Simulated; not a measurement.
# HfS2 (P-3m1): phonons and vibrational spectra, part 2 of 2

Aim: the vibrations of HfS2 (P-3m1), their spectra, and whether the structure is stable.

DFT PBEsol, scalar-relativistic, plane waves, PAW.

So far: The starting structure; Relaxation. The relaxed cell has a = 3.593, c = 5.946 Å (conventional setting).

## (3) Relaxing to small forces for the phonons

Phonons need a cell at rest on their own settings, so the relaxation is repeated with tight tolerances on forces and stress, using the mesh and the filling of the phonon run that follows.

File input.yaml:

```yaml
crystal:
  lattice:
    - [3.5928724946, 0.0, 0.0]
    - [-1.7964362473, 3.1115188529, 0.0]
    - [0.0, 0.0, 5.9463616126]
  atoms:
    - { symbol: Hf, position: [0.0, 0.0, 0.0] }
    - { symbol: S, position: [0.6666666667, 0.3333333333, 0.7562732401] }
    - { symbol: S, position: [0.3333333333, 0.6666666667, 0.2437267599] }
kpoints:
  mp_grid: { grid: [9, 9, 4] }
hamiltonian:
  xc: pbesol
scf:
  occupations: { method: fixed }
output:
  forces: true
  stress: true
  eigenvalues: true
relax:
  adjacent_minimum: "off"
  f_tol: 0.001
  max_steps: 60
  cell: { stress_tol: 0.01 }
```

Run with:

```bash
dft run input.yaml --threads 4 --pin off --max-ram 14336MiB --backend cpu --events-out ev --progress --plain --runs-dir out
```

Numbers of over 12 decimals in the logs are rounded to 6 here.

The program printed:

```text
[...]
Crystal: 3 atoms, lattice volume = 66.476 Å³
Basis set: ecut = 420 eV, 1291 PW (Γ), exchange–correlation on 50×50×80 points (8 copies of the dense FFT grid, shifted against one another)
Bands: 23, of which v1, the nominal top of the filled ones, is band 19 counted from 1 (18 counted from 0)
Symmetry: 12 space group operations
[...]
k-points: 43 of 324
[...]
k-point 42: bands = [... 15 lower, 5.2387, 6.7985, 7.1586, 7.1586, 11.8170, 12.3356, 12.3356, 15.3325]
--- Relaxed structure (3 steps of the walk, 2 accepted, 1 SCFs on fresh bases) ---
[...]
cell:  # Å, volume = 66.4783 Å³
    - [3.593051, 0, 0]
    - [-1.796526, 3.111674, 0]
    - [0, 0, 5.945970]
  atoms:
    - { symbol: Hf, position: [0, 0, 0] }
    - { symbol: S, position: [0.666667, 0.333333, 0.756291] }
    - { symbol: S, position: [0.333333, 0.666667, 0.243709] }
[key lines of the parts left out:]
SCF converged after 8 iterations
Free energy (F): -17372.573464 eV
Fermi energy:    9.030382 eV
P = ⅓ Tr σ = -0.0001 GPa (-0.001 kbar)
```

The job ended after 4 s (4 threads of Arm Neoverse V2, shared host; peak memory 0.41 GiB; 14 s of CPU time).

Little changed from the start: no atom moved by 0.005 Å and no cell edge by 0.1 %.

Numbers from this step:

```yaml
pressure: -9.74e-5 GPa
gap_on_the_k_mesh: 0.9618 eV
```

The largest force component left is 0.040 meV/Å and the pressure is 0.000 GPa, within the tolerances set. The cell now holds 22.16 Å³/atom.

## (4) Zone-centre response

The zone centre is the only wavevector solved here; it holds the modes that light can see, as far as symmetry allows. The response to a homogeneous field gives the Born charges and the dielectric tensor.

File input.yaml:

```yaml
crystal:
  lattice:
    - [3.5930514579, 0.0, 0.0]
    - [-1.796525729, 3.1116738397, 0.0]
    - [0.0, 0.0, 5.9459698503]
  atoms:
    - { symbol: Hf, position: [0.0, 0.0, 0.0] }
    - { symbol: S, position: [0.6666666667, 0.3333333333, 0.7562906862] }
    - { symbol: S, position: [0.3333333333, 0.6666666667, 0.2437093138] }
kpoints:
  mp_grid: { grid: [9, 9, 4] }
hamiltonian:
  xc: pbesol
scf:
  occupations: { method: fixed }
output:
  eigenvalues: true
phonons:
  method: dfpt
  dielectric: true
  rigid_motions: translations
```

The program printed:

```text
[...]
Crystal: 3 atoms, lattice volume = 66.478 Å³
Basis set: ecut = 420 eV, 1291 PW (Γ), exchange–correlation on 50×50×80 points (8 copies of the dense FFT grid, shifted against one another)
Bands: 23, of which v1, the nominal top of the filled ones, is band 19 counted from 1 (18 counted from 0)
Symmetry: 12 space group operations
k-points: 95 of 324 (irreducible under 2 space group operations, time reversal used)
[...]
SCF iter   1: F=—  HF=-17372.581477 eV  |F-HF|=—  |Δ(HF+E_count)|=         —  Δρ=5.45e-3  dr2=3.93e-2  ethr=1.77e-3  ⟨swp⟩=4.9  Hψ=8246  notcnv=0  defer=178
[...]
SCF iter  11: F=-17372.573464 eV  HF=-17372.573464 eV  |F-HF|=7.28e-12  |Δ(HF+E_count)|=  1.82e-11  Δρ=1.05e-7  dr2=1.28e-11  ethr=1.00e-12  ⟨swp⟩=6.0  Hψ=10849  notcnv=0
SCF 1 converged in 11 iterations: F = -17372.573464 eV  dr2 = 1.28e-11
[...]
NSCF: frozen V_eff on 4 k-points
DFPT response loops at Γ: preconditioner auto → Resta (q_TF=auto, 2.485 Å⁻¹)  ε∞=7.9 (no band partly filled); β = 1.00, the filter's whole step (`scf.mixing.beta` (0.50) is not read by the response loops at its default; to damp them type it under 1.00, their step now; it binds the ground state too); Broyden in place of MSR1
── the response to a field inside a basis, on 12×12×6 k-points: an SCF that follows is theirs, and a resumed run solves both again ──
Bands: 20, of which v1, the nominal top of the filled ones, is band 19 counted from 1 (18 counted from 0)
k-points: 234 of 864 (irreducible under 4 space group operations)
[...]
Eigensolver: Dense (234 Hₖ)
SCF iter   1: F=—  HF=-17372.570555 eV  |F-HF|=—  |Δ(HF+E_count)|=         —  Δρ=1.43e-4  dr2=6.43e-6  ethr=1.00e-1
[...]
SCF iter   4: F=-17372.570554 eV  HF=-17372.570554 eV  |F-HF|=9.24e-9  |Δ(HF+E_count)|=   9.80e-8  Δρ=1.06e-5  dr2=2.58e-8  ethr=6.11e-10
SCF 1 converged in 4 iterations: F = -17372.570554 eV  dr2 = 2.58e-8
[...]
WARN: field response: ε∞ stands inside a basis, on 12×12×6 points; the force constants stand on the 9×9×4 k-mesh, whose period is 12.00 times the interband length at k = (0.0000, 0.0000, 0.0000), direct gap 1.941 eV, under 14: take them and everything formed from them as unconverged, and compare with a denser kpoints.mp_grid
SCF converged after 11 iterations
Free energy (F): -17372.573464 eV
[...]
Internal energy: -17372.573464 eV  (E = F + TS)
E sigma→0 (E₀):  -17372.573464 eV
Fermi energy:    9.030381 eV
[...]
--- Band table (eV; the first three rows and the last of 95) ---
  k-point 0: bands = [... 15 lower, 6.2538, 8.9952, 9.0294, 9.0294, 10.9703, 10.9703, 11.5280, 14.4768]
  k-point 1: bands = [... 15 lower, 6.2713, 8.1114, 8.9679, 8.9679, 10.9507, 10.9507, 11.7688, 14.6734]
  k-point 2: bands = [... 15 lower, 6.2891, 7.1578, 8.9075, 8.9075, 10.9309, 10.9309, 11.8763, 14.8861]
  k-point 94: bands = [... 15 lower, 6.4813, 6.7783, 6.9539, 7.8837, 11.5005, 11.5966, 13.1815, 14.3495]
--- Phonons (Γ-DFPT): 4 representative perturbations + reference, on 95 of 324 k-points (Σ response iterations 14) ---
  k mesh reduced under 2 symmetry operations, with k and −k counted as one. Each operation leaves every solved perturbation unchanged. A smaller set is not considered because the run solves the response to a homogeneous field
  ASR residual: 1.767e-4 → 0.000e0 eV/Å²; symmetrization residual: 6.267e-5 eV/Å²
  ASR residual per site (eV/Å²): 4.88e-5 1.77e-4 1.77e-4
  Γ frequencies (cm⁻¹): 0.00 0.00 0.00 149.99 149.99 257.41 257.41 304.57 323.37
  ε∞ (high-frequency dielectric tensor):
       10.858175    -0.000000    -0.000000
       -0.000000    10.858175    -0.000000
       -0.000000    -0.000000     5.329432
  ε⁰ (static dielectric tensor: ions relaxed, cell fixed):
       43.040714     0.000000    -0.000000
        0.000000    43.040714    -0.000000
       -0.000000    -0.000000     5.907503
  ε⁰ − ε∞ (ionic part):
       32.182539     0.000000    -0.000000
        0.000000    32.182539    -0.000000
       -0.000000    -0.000000     0.578071
  softest optical mode at Γ: 149.99 cm⁻¹; the repairs (sum rule, projections) moved no ω² at Γ by more than (2.51 cm⁻¹)²
  Born effective charges Z* (e; rows j = field, columns β = displacement):
    site 0:
         6.79269   -0.00000   -0.00000
        -0.00000    6.79269   -0.00000
        -0.00000   -0.00000    1.84864
    site 1:
        -3.39635    0.00000    0.00000
         0.00000   -3.39635    0.00000
         0.00000    0.00000   -0.92432
    site 2:
        -3.39635    0.00000    0.00000
         0.00000   -3.39635    0.00000
         0.00000    0.00000   -0.92432
  Z* charge neutrality: 4.329e-3 e pre-enforcement
  solved inside a basis spanned on kpoints, on 12×12×6 k-points, its susceptibility summed on 18×18×10: ε∞ is read to err by 3.5e-2, Z* by 5.2e-2 e (field_mesh: kpoints solves on kpoints); Z* is corrected for what the basis lacks
  optical modes at Γ without the LO–TO term, one row a degenerate level:
      ω (cm⁻¹)  modes    IR ((D/Å)²/amu)
        149.99      2            45.1315
        257.41      2             0.0000
        304.57      1             1.6714
        323.37      1             0.0000
  optical modes at Γ + LO–TO along q̂ = [1.0000, 0.0000, 0.0000]:
      ω (cm⁻¹)  modes    IR ((D/Å)²/amu)
        149.99      1            22.5658
        257.41      2             0.0000
        298.62      1            22.5658
        304.57      1             1.6714
        323.37      1             0.0000
  optical modes at Γ + LO–TO along q̂ = [0.0000, 1.0000, 0.0000]:
      ω (cm⁻¹)  modes    IR ((D/Å)²/amu)
        149.99      1            22.5658
        257.41      2             0.0000
        298.62      1            22.5658
        304.57      1             1.6714
        323.37      1             0.0000
  optical modes at Γ + LO–TO along q̂ = [0.0000, 0.0000, 1.0000]:
      ω (cm⁻¹)  modes    IR ((D/Å)²/amu)
        149.99      2            45.1315
        257.41      2             0.0000
        320.66      1             1.6714
        323.37      1             0.0000
```

Elapsed: 91 s, on 4 threads; peak memory 1.3 GiB.

Numbers from this step:

- sum-rule residual before enforcement: 1.77e-4 eV/Å²
- miss of the charge sum rule: 0.004329 e
- estimated error of the dielectric tensor: 0.03502
- estimated error of the Born charges: 0.05166 e
- point group: -3m
- highest optical mode at the zone centre (no LO-TO term): 323.4 cm⁻¹
- lowest optical zone-centre mode: 150.0 cm⁻¹
- mean high-frequency dielectric constant: 9.015
- largest Born charge (third of the trace): 5.145 e
- mean static dielectric constant: 30.66
- top of the zone-centre spectrum with the field: 323.4 cm⁻¹

Without the LO-TO term. Patterns of degenerate modes are one choice out of their space. The modes at Γ (shares of kinetic energy by element, %):

| mode | frequency (cm⁻¹) | symmetry | Hf % | S % |
| --- | --- | --- | --- | --- |
| 1 | 0.0 | acoustic | 74 | 26 |
| 2 | 0.0 | acoustic | 74 | 26 |
| 3 | 0.0 | acoustic | 74 | 26 |
| 4 | 150.0 | Eu | 26 | 74 |
| 5 | 150.0 | Eu | 26 | 74 |
| 6 | 257.4 | Eg | 0 | 100 |
| 7 | 257.4 | Eg | 0 | 100 |
| 8 | 304.6 | A2u | 26 | 74 |
| 9 | 323.4 | A1g | 0 | 100 |

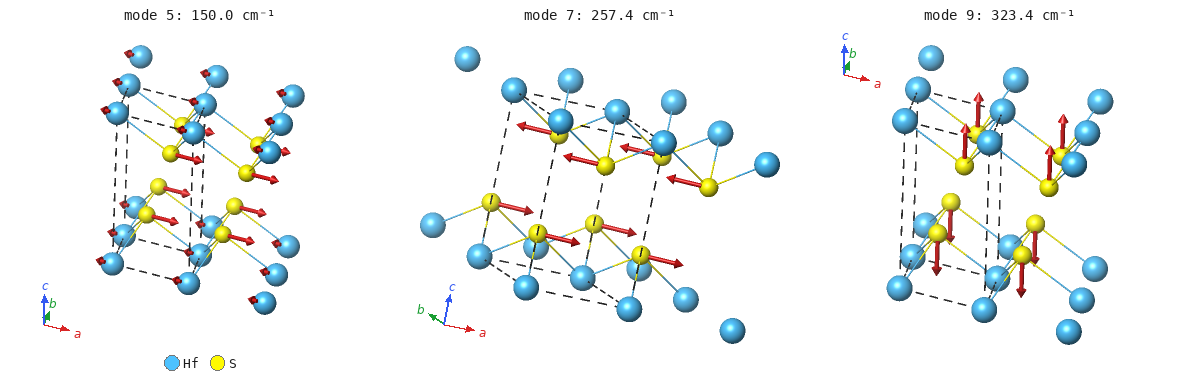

Displacement patterns of modes 5, 7 and 9 at Γ; arrows are exaggerated. Bonds to atoms that aren't drawn are left out. 2×2×1 cells are drawn. Some periodic images of atoms are drawn too.

Optical modes at the zone centre, without and with the macroscopic field of the longitudinal modes; each column is sorted by frequency, so a row need not hold one and the same mode. Modes with and without the field, by row:

| rank among optical modes | no field (cm⁻¹) | q along (1, 0, 0) (cm⁻¹) | q along (0, 0, 1) (cm⁻¹) |
| --- | --- | --- | --- |
| 1 | 150 | 150 | 150 |
| 2 | 150 | 257.4 | 150 |
| 3 | 257.4 | 257.4 | 257.4 |
| 4 | 257.4 | 298.6 | 257.4 |
| 5 | 304.6 | 304.6 | 320.7 |
| 6 | 323.4 | 323.4 | 323.4 |

Born charge (rows field, columns displacement) (e), principal values of the symmetric part by kind of site:

| atom | atoms with these values | low | middle | high | mean |
| --- | --- | --- | --- | --- | --- |
| Hf1 | 1 | 1.85 | 6.79 | 6.79 | 5.14 |
| S2 | 2 | -3.40 | -3.40 | -0.92 | -2.57 |

In full for S2:

```
-3.40  0.00  0.00
 0.00 -3.40  0.00
 0.00  0.00 -0.92
```

High-frequency dielectric tensor:

```
10.86  0.00  0.00
 0.00 10.86  0.00
 0.00  0.00  5.33
```

Static dielectric tensor (ions relaxed, fixed cell):

```
43.04  0.00  0.00
 0.00 43.04  0.00
 0.00  0.00  5.91
```

Transverse modes. Lines of the infrared spectrum (strongest = 100):

| position (cm⁻¹) | label | relative intensity |
| --- | --- | --- |
| 150 | Eu | 100 |
| 257 | Eg | 0.0 |
| 305 | A2u | 3.7 |
| 323 | A1g | 0.0 |

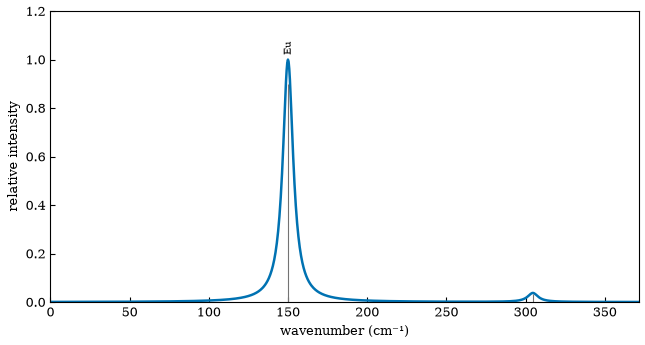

The infrared spectrum, broadened with Lorentzians of width 8 cm⁻¹; bars mark the lines.

Before it was imposed, the acoustic sum rule was missed by 1.8e-4 eV/Å² and the charge sum rule by 0.0043 e. Small misses are needed for a sound result but don't prove that mesh and cutoff are converged. The lowest optical mode is real, 150 cm⁻¹.

The log warns of the k mesh: “the force constants stand on the 9×9×4 k-mesh, whose period is 12.00 times the interband length at k = (0.0000, 0.0000, 0.0000), direct gap 1.941 eV, under 14: take them and everything formed from them as unconverged”.

## (5) What came out

```json
{
  "space group after relaxation (within 0.01 Å)": "P-3m1",
  "volume per atom": "22.2 Å³",
  "gap on the k-mesh": "0.962 eV",
  "highest optical mode at the zone centre (no LO-TO term)": "323 cm⁻¹",
  "top of the zone-centre spectrum with the field": "323 cm⁻¹",
  "lowest optical zone-centre mode": "150 cm⁻¹",
  "mean high-frequency dielectric constant": "9.02",
  "mean static dielectric constant": "30.7",
  "largest Born charge (third of the trace)": "5.14 e",
  "imaginary modes at Γ (the only wavevector solved)": "none"
}
```

In words: The structure is stable against zone-centre distortions, since no mode there is imaginary; other wavevectors were not solved, so zone-boundary instabilities are untested. Without the field, the optical modes at Γ span 150 to 323 cm⁻¹. No dispersion was computed. The highest mode in this list at Γ, 323.4 cm⁻¹, is mostly motion of S (100 % of the kinetic energy). The macroscopic field leaves the top of the zone-centre spectrum where it is. Lattice motion raises the mean dielectric constant from 9.015 to 30.66. The strongest infrared line is at 150 cm⁻¹. With the field response the log warns that the k mesh is coarse for the force constants too, so the frequencies may not be converged. Spin-orbit coupling is left out, which can matter for the heavy elements here. These are harmonic frequencies at zero temperature: anharmonic shifts, linewidths and thermal expansion are left out.

Calculation against experiment:

```
                         quantity  measured      PBEsol, PAW
           lattice constant a (Å)      3.63   3.593 (-1.0 %)
           lattice constant c (Å)      5.86   5.946 (+1.5 %)
band gap (gap on the k-mesh) (eV)      1.96  0.96 (-1.00 eV)
```

Measured values from pmc:9565717 (2022) and arxiv:2210.12074 (2022).

How well it matches: The lattice constant a is off by -1.0 %: fair agreement. The lattice constant c is off by +1.5 %: fair agreement. The band gap is off by -1.00 eV. Local and semilocal functionals usually give gaps below the measured ones. The computed gap is read on a k-mesh, which can miss the band edges. Spin-orbit coupling, left out here, can change the gap with such heavy elements. Zero-point and thermal motion shift the measured gap. The grades are ours: good and fair within 0.7 and 1.5 % for the lattice constant a and 0.8 and 2 % for the lattice constant c. Zero-point motion and thermal expansion are not in the computed lattice constants.

[Logs are printed without paths, hosts, clocks, repeated set-up lines and the standing remarks that a program may print on its own settings, such as how far it seeks lower states.]

[Hosts, paths, dates, database ids (printed as entryN), source tags and the programs' standing remarks are cut or masked in the printed files.]
